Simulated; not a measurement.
# Preparing VClO (Pmmn) as a host crystal, part 3 of 4

Aim: the runs on the perfect crystal VClO (Pmmn) that a defect calculation needs first.

Plane-wave PAW DFT, PBEsol+U; relaxation of the host's cell and atoms; PAW set soft_1 (the session's first sound run).

So far. Step 3 (Dielectric tensors of the host): The principal values of the electronic dielectric tensor are 3.24, 3.97 and 4.61. The principal values of the static dielectric tensor are 3.93, 9.05 and 9.13.

**4. Defect free supercell relaxed in its symmetry**

This step: plane-wave PAW DFT, PBEsol+U; relaxation of the defect-free supercell in its symmetry; PAW set soft_1.

System of this step: VClO (Pmmn). The cell holds 48 atoms: 16 V, 16 Cl and 16 O. Its edges and angles: a = 10.077 Å, b = 10.077 Å, c = 8.349 Å, α = 90.0°, β = 90.0°, γ = 82.7°.

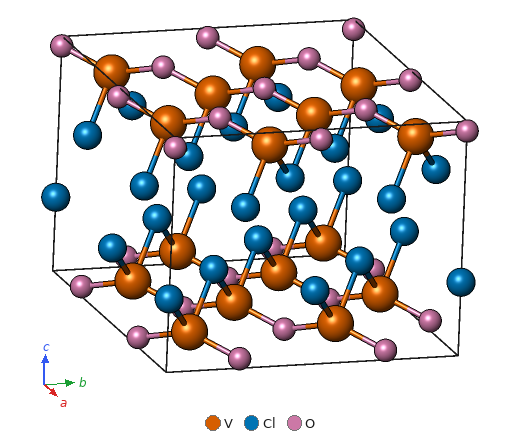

The cell of this step (vanadium orange, chlorine blue, oxygen pink). Bonds to atoms that aren't drawn are left out. Some periodic images of atoms are drawn too.

pristine.symmetric/input.yaml reads:

```yaml
crystal:
  lattice:
    - [6.6569483592, 7.5653300701, 0.0]
    - [-6.6569483592, 7.5653300701, 0.0]
    - [0.0, 0.0, 8.348612902]
  atoms:
    - { symbol: V, position: [0.125, 0.375, 0.1098370989], spin: 2.0 }
    - { symbol: V, position: [0.375, 0.125, 0.1098370989], spin: 2.0 }
    - { symbol: V, position: [0.125, 0.125, 0.890162903], spin: -2.0 }
    - { symbol: V, position: [0.375, 0.375, 0.890162903], spin: -2.0 }
    - { symbol: Cl, position: [0.0, 0.25, 0.6863945751] }
    - { symbol: Cl, position: [0.25, 0.0, 0.6863945751] }
    - { symbol: Cl, position: [0.0, 0.0, 0.313605385] }
    - { symbol: Cl, position: [0.25, 0.25, 0.313605385] }
    - { symbol: O, position: [0.0, 0.0, 0.9592431229] }
    - { symbol: O, position: [0.25, 0.25, 0.9592431229] }
    - { symbol: O, position: [0.0, 0.25, 0.0407569152] }
    - { symbol: O, position: [0.25, 0.0, 0.0407569152] }
    - { symbol: V, position: [0.125, 0.875, 0.1098370989], spin: 2.0 }
    - { symbol: V, position: [0.375, 0.625, 0.1098370989], spin: 2.0 }
    - { symbol: V, position: [0.125, 0.625, 0.890162903], spin: -2.0 }
    - { symbol: V, position: [0.375, 0.875, 0.890162903], spin: -2.0 }
    - { symbol: Cl, position: [0.0, 0.75, 0.6863945751] }
    - { symbol: Cl, position: [0.25, 0.5, 0.6863945751] }
    - { symbol: Cl, position: [0.0, 0.5, 0.313605385] }
    - { symbol: Cl, position: [0.25, 0.75, 0.313605385] }
    - { symbol: O, position: [0.0, 0.5, 0.9592431229] }
    - { symbol: O, position: [0.25, 0.75, 0.9592431229] }
    - { symbol: O, position: [0.0, 0.75, 0.0407569152] }
    - { symbol: O, position: [0.25, 0.5, 0.0407569152] }
    - { symbol: V, position: [0.625, 0.375, 0.1098370989], spin: 2.0 }
    - { symbol: V, position: [0.875, 0.125, 0.1098370989], spin: 2.0 }
    - { symbol: V, position: [0.625, 0.125, 0.890162903], spin: -2.0 }
    - { symbol: V, position: [0.875, 0.375, 0.890162903], spin: -2.0 }
    - { symbol: Cl, position: [0.5, 0.25, 0.6863945751] }
    - { symbol: Cl, position: [0.75, 0.0, 0.6863945751] }
    - { symbol: Cl, position: [0.5, 0.0, 0.313605385] }
    - { symbol: Cl, position: [0.75, 0.25, 0.313605385] }
    - { symbol: O, position: [0.5, 0.0, 0.9592431229] }
    - { symbol: O, position: [0.75, 0.25, 0.9592431229] }
    - { symbol: O, position: [0.5, 0.25, 0.0407569152] }
    - { symbol: O, position: [0.75, 0.0, 0.0407569152] }
    - { symbol: V, position: [0.625, 0.875, 0.1098370989], spin: 2.0 }
    - { symbol: V, position: [0.875, 0.625, 0.1098370989], spin: 2.0 }
    - { symbol: V, position: [0.625, 0.625, 0.890162903], spin: -2.0 }
    - { symbol: V, position: [0.875, 0.875, 0.890162903], spin: -2.0 }
    - { symbol: Cl, position: [0.5, 0.75, 0.6863945751] }
    - { symbol: Cl, position: [0.75, 0.5, 0.6863945751] }
    - { symbol: Cl, position: [0.5, 0.5, 0.313605385] }
    - { symbol: Cl, position: [0.75, 0.75, 0.313605385] }
    - { symbol: O, position: [0.5, 0.5, 0.9592431229] }
    - { symbol: O, position: [0.75, 0.75, 0.9592431229] }
    - { symbol: O, position: [0.5, 0.75, 0.0407569152] }
    - { symbol: O, position: [0.75, 0.5, 0.0407569152] }
magnetization:
  spin_polarized: true
  initial_magnetization: 0
  spin_locking: { lock_magnetization: hard }
basis:
  ecutwfc: 420
  xc_grid: 2
hamiltonian:
  xc: pbesol
  hubbard:
    sites: [{ species: V, l: d, u_eff: 4.0 }]
    projectors: ortho-atomic
  pseudopotentials: { kind: paw, paw: { folder: soft_1 }, xc_functional: pbe }
kpoints:
  mp_grid: { grid: [1, 1, 1] }
scf:
  occupations: { method: fermi_dirac, width: 0.01 }
  max_iter: 100
  lower_state_search: "off"
output:
  forces: true
relax:
  f_tol: 0.015
  max_steps: 60
  escape_saddle: false
checkpoint:
  write: "../pristine.symmetric.run"
  compress: false
  write_wavefunctions: false
  write_every: 100000
```

Run with:

```bash
dft run input.yaml --threads 4 --pin off --max-ram 9420MiB --backend cpu --events-out ev --progress --plain --runs-dir out
```

Numbers of over 12 decimals in the logs are rounded to 6 here.

The program printed:

```text
[...]
Crystal: 48 atoms, lattice volume = 840.906 Å³
Basis set: ecut = 420 eV, 16437 PW (Γ), exchange–correlation on 144×144×120 points (8 copies of the dense FFT grid, shifted against one another)
Bands: 256, of which v1, the nominal top of the filled ones, is band 208 counted from 1 (207 counted from 0)
Symmetry: 32 space group operations
[...]
k-points: 1
[...]
Starting moments: Σ|m| = 32 μB on 16 of 48 sites
[...]
SCF iter   1: F=—  HF=-72170.307016 eV  |F-HF|=—  |Δ(HF+E_count)|=         —  Δρ=1.17e-1 (↑1.17e-1 ↓1.17e-1)  dr2=1.09e3  dr2_m=1.93e1  M=0.000 μB ∫|m|=59.830 μB  β_m=0.30  ethr=3.10e-3  ⟨swp⟩=7.0  Hψ=1864  notcnv=0  defer=45
[...]
SCF iter  12: F=-72118.672377 eV  HF=-72118.672378 eV  |F-HF|=3.42e-7  |Δ(HF+E_count)|=   1.24e-5  Δρ=6.59e-6 (↑6.00e-6 ↓6.59e-6)  dr2=1.01e-6  dr2_m=3.10e-8  M=0.000 μB ∫|m|=33.457 μB  ethr=1.35e-9  ⟨swp⟩=4.0  Hψ=1540  notcnv=0
SCF 1 converged in 12 iterations: F = -72118.672377 eV  dr2 = 1.01e-6
[...]
relax step   1: F+E_penalty+E_count = -72118.67237748 eV  Δ(F+E_penalty+E_count) = +0.000e0 eV  max|allowed force component| = 1.863e-2 eV/Å  Δτ_max = 0.0000 Å  (12 SCF iters, dr2 threshold 5.63e-6 eV, accepted)
[...]
SCF iter   5: F=-72118.672496 eV  HF=-72118.672496 eV  |F-HF|=1.90e-8  |Δ(HF+E_count)|=   6.22e-8  Δρ=8.75e-7 (↑8.52e-7 ↓8.75e-7)  dr2=1.61e-8  dr2_m=1.32e-9  M=0.000 μB ∫|m|=33.455 μB  ethr=2.40e-11  ⟨swp⟩=3.0  Hψ=1320  notcnv=0
SCF 2 converged in 5 iterations: F = -72118.672496 eV  dr2 = 1.61e-8
relax step   2: F+E_penalty+E_count = -72118.67249644 eV  Δ(F+E_penalty+E_count) = -1.190e-4 eV  max|allowed force component| = 5.592e-3 eV/Å  Δτ_max = 0.0007 Å  (5 SCF iters, accepted)
SCF converged after 5 iterations
Magnetization: 0.0000 μB (208.0000 up, 208.0000 down)
Absolute magnetization: 33.5283 μB (∫|ρ↑−ρ↓|, with the PAW one-centre terms)
[...]
Per-site moments (μB) at R_I (Å): [(1.529314, 0.815542), (1.529314, 0.815542), (-1.529314, 0.815542), [... 45 left out ...]
Free energy (F): -72118.672496 eV
[...]
Internal energy: -72118.672496 eV  (E = F + TS)
E sigma→0 (E₀):  -72118.672496 eV
Fermi energy:    6.232256 (↑ 6.232254, ↓ 6.232258) eV
[...]
--- Forces (eV/Å), atoms counted from 1 ---
  atom   1  V     -0.00000000    -0.00000000    -0.00559200
  atom   2  V     -0.00000000    -0.00000000    -0.00559200
  atom   3  V      0.00000000     0.00000000     0.00559111
  atom   4  V      0.00000000     0.00000000     0.00559111
  atom   5  Cl     0.00000000    -0.00000000    -0.00129652
  atom   6  Cl    -0.00000000    -0.00000000    -0.00129652
  atom   7  Cl    -0.00000000     0.00000000     0.00128117
  atom   8  Cl    -0.00000000     0.00000000     0.00128117
  atom   9  O      0.00000000    -0.00000000    -0.00055062
  atom  10  O      0.00000000    -0.00000000    -0.00055062
  atom  11  O      0.00000000     0.00000000     0.00056596
  atom  12  O     -0.00000000     0.00000000     0.00056596
  atom  13  V      0.00000000    -0.00000000    -0.00559200
  atom  14  V      0.00000000    -0.00000000    -0.00559200
  atom  15  V      0.00000000     0.00000000     0.00559111
  atom  16  V      0.00000000     0.00000000     0.00559111
  atom  17  Cl    -0.00000000    -0.00000000    -0.00129652
  atom  18  Cl    -0.00000000    -0.00000000    -0.00129652
  atom  19  Cl     0.00000000     0.00000000     0.00128117
  atom  20  Cl    -0.00000000     0.00000000     0.00128117
  atom  21  O      0.00000000    -0.00000000    -0.00055062
  atom  22  O     -0.00000000    -0.00000000    -0.00055062
  atom  23  O      0.00000000     0.00000000     0.00056596
  atom  24  O     -0.00000000     0.00000000     0.00056596
  atom  25  V     -0.00000000    -0.00000000    -0.00559200
  atom  26  V     -0.00000000    -0.00000000    -0.00559200
  atom  27  V     -0.00000000     0.00000000     0.00559111
  atom  28  V      0.00000000     0.00000000     0.00559111
  atom  29  Cl     0.00000000    -0.00000000    -0.00129652
  atom  30  Cl     0.00000000    -0.00000000    -0.00129652
  atom  31  Cl     0.00000000     0.00000000     0.00128117
  atom  32  Cl     0.00000000     0.00000000     0.00128117
  atom  33  O      0.00000000    -0.00000000    -0.00055062
  atom  34  O      0.00000000    -0.00000000    -0.00055062
  atom  35  O     -0.00000000     0.00000000     0.00056596
  atom  36  O      0.00000000     0.00000000     0.00056596
  atom  37  V      0.00000000    -0.00000000    -0.00559200
  atom  38  V      0.00000000    -0.00000000    -0.00559200
  atom  39  V      0.00000000     0.00000000     0.00559111
  atom  40  V      0.00000000     0.00000000     0.00559111
  atom  41  Cl    -0.00000000    -0.00000000    -0.00129652
  atom  42  Cl     0.00000000    -0.00000000    -0.00129652
  atom  43  Cl     0.00000000     0.00000000     0.00128117
  atom  44  Cl     0.00000000     0.00000000     0.00128117
  atom  45  O      0.00000000    -0.00000000    -0.00055062
  atom  46  O     -0.00000000    -0.00000000    -0.00055062
  atom  47  O     -0.00000000     0.00000000     0.00056596
  atom  48  O     -0.00000000     0.00000000     0.00056596
  max |Σ_I F_I| component: 7.20e-6 eV/Å
Occupation matrices written to <dir>
--- Relaxed structure (2 steps of the walk, 2 accepted, 0 SCFs on fresh bases) ---
  F+E_penalty+E_count = -72118.67249644 eV   max|allowed force component| = 5.592e-3 eV/Å
  atoms:
    - { symbol: V, position: [0.125000, 0.375000, 0.109758] }
    - { symbol: V, position: [0.375000, 0.125000, 0.109758] }
    - { symbol: V, position: [0.125000, 0.125000, 0.890242] }
    - { symbol: V, position: [0.375000, 0.375000, 0.890242] }
    - { symbol: Cl, position: [-1.3877787807814457e-17, 0.250000, 0.686419] }
    - { symbol: Cl, position: [0.250000, -1.3877787807814457e-17, 0.686419] }
    - { symbol: Cl, position: [0, 0, 0.313582] }
    - { symbol: Cl, position: [0.250000, 0.250000, 0.313582] }
    - { symbol: O, position: [0, 0, 0.959225] }
    - { symbol: O, position: [0.250000, 0.250000, 0.959225] }
    - { symbol: O, position: [-1.3877787807814457e-17, 0.250000, 0.040775] }
    - { symbol: O, position: [0.250000, -1.3877787807814457e-17, 0.040775] }
    - { symbol: V, position: [0.125000, 0.875000, 0.109758] }
    - { symbol: V, position: [0.375000, 0.625000, 0.109758] }
    - { symbol: V, position: [0.125000, 0.625, 0.890242] }
    - { symbol: V, position: [0.375000, 0.875000, 0.890242] }
    - { symbol: Cl, position: [0.0, 0.750000, 0.686419] }
    - { symbol: Cl, position: [0.250000, 0.500000, 0.686419] }
    - { symbol: Cl, position: [-2.7755575615628914e-17, 0.500000, 0.313582] }
    - { symbol: Cl, position: [0.250000, 0.750000, 0.313582] }
    - { symbol: O, position: [-2.7755575615628914e-17, 0.500000, 0.959225] }
    - { symbol: O, position: [0.250000, 0.750000, 0.959225] }
    - { symbol: O, position: [0.0, 0.750000, 0.040775] }
    - { symbol: O, position: [0.250000, 0.500000, 0.040775] }
    - { symbol: V, position: [0.625000, 0.375000, 0.109758] }
    - { symbol: V, position: [0.875000, 0.125000, 0.109758] }
    - { symbol: V, position: [0.625, 0.125000, 0.890242] }
    - { symbol: V, position: [0.875000, 0.375000, 0.890242] }
    - { symbol: Cl, position: [0.500000, 0.250000, 0.686419] }
    - { symbol: Cl, position: [0.750000, 0.0, 0.686419] }
    - { symbol: Cl, position: [0.500000, -2.7755575615628914e-17, 0.313582] }
    - { symbol: Cl, position: [0.750000, 0.250000, 0.313582] }
    - { symbol: O, position: [0.500000, -2.7755575615628914e-17, 0.959225] }
    - { symbol: O, position: [0.750000, 0.250000, 0.959225] }
    - { symbol: O, position: [0.500000, 0.250000, 0.040775] }
    - { symbol: O, position: [0.750000, 0.0, 0.040775] }
    - { symbol: V, position: [0.625000, 0.875000, 0.109758] }
    - { symbol: V, position: [0.875000, 0.625000, 0.109758] }
    - { symbol: V, position: [0.625, 0.625, 0.890242] }
    - { symbol: V, position: [0.875000, 0.875000, 0.890242] }
    - { symbol: Cl, position: [0.5, 0.75, 0.686419] }
    - { symbol: Cl, position: [0.75, 0.5, 0.686419] }
    - { symbol: Cl, position: [0.500000, 0.500000, 0.313582] }
    - { symbol: Cl, position: [0.750000, 0.750000, 0.313582] }
    - { symbol: O, position: [0.500000, 0.500000, 0.959225] }
    - { symbol: O, position: [0.750000, 0.750000, 0.959225] }
    - { symbol: O, position: [0.5, 0.75, 0.040775] }
    - { symbol: O, position: [0.75, 0.5, 0.040775] }
```

Wall time 21 s (4 threads of Arm Neoverse V1, shared host); peak memory 1.5 GiB.

Hardly anything moved in the relaxation; the energy changed by under 0.2 meV an atom.

This step gave:

| Property | Result |
| --- | --- |
| integral of the absolute spin density | 33.53 μB |
| spin contamination | 16.16 |

Site moment by element, in μB:

| element | atoms | mean | spread (r.m.s.) | least | largest |
| --- | --- | --- | --- | --- | --- |
| V | 16 | 0.00 | 1.53 | -1.53 | 1.53 |
| Cl | 16 | 0.00 | 0.02 | -0.02 | 0.02 |
| O | 16 | 0.00 | 0.01 | -0.01 | 0.01 |

The atoms farthest from the mean of their element:

| atom | x, y, z (Å) | site moment (μB) |
| --- | --- | --- |
| V16 | -3.33, 9.46, 7.43 | -1.53 |
| V28 | 3.33, 9.46, 7.43 | -1.53 |
| V3 | 0.00, 1.89, 7.43 | -1.53 |
| V4 | 0.00, 5.67, 7.43 | -1.53 |
| V40 | 0.00, 13.24, 7.43 | -1.53 |
| V2 | 1.66, 3.78, 0.92 | 1.53 |
| V25 | 1.66, 7.57, 0.92 | 1.53 |
| V14 | -1.66, 7.57, 0.92 | 1.53 |

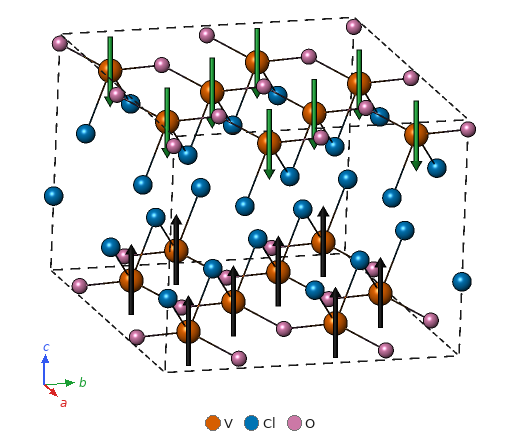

Site moment as arrows, the longest 1.53 μB. Up and down stand for the sign. Arrows give size and sign along the axis of quantisation, drawn up and down the page. The two directions have two colours. Bonds to atoms that aren't drawn are left out. Some periodic images of atoms are drawn too.

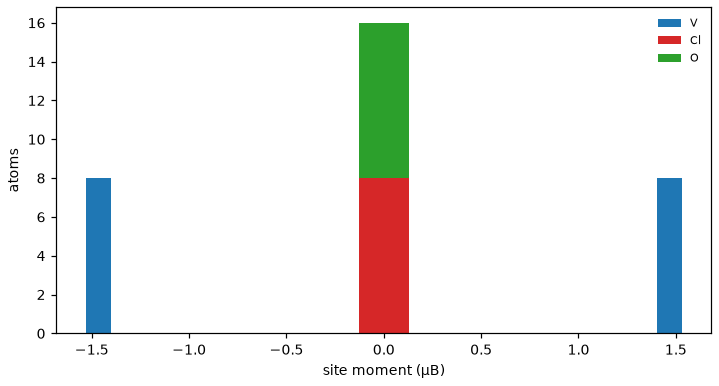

Site moment as a stacked histogram.

(Part 3 of 4 ends here.)

[Logs are printed without paths, hosts, clocks, repeated set-up lines and the standing remarks that a program may print on its own settings, such as how far it seeks lower states.]

[Hosts, paths, dates, database ids (printed as entryN), source tags and the programs' standing remarks are cut or masked in the printed files.]

[Runs of the host that timed out are not shown.]

[For some hosts the program warned that the k-mesh of the response run may be too coarse for force constants and the static dielectric constant; such warnings are not always shown.]
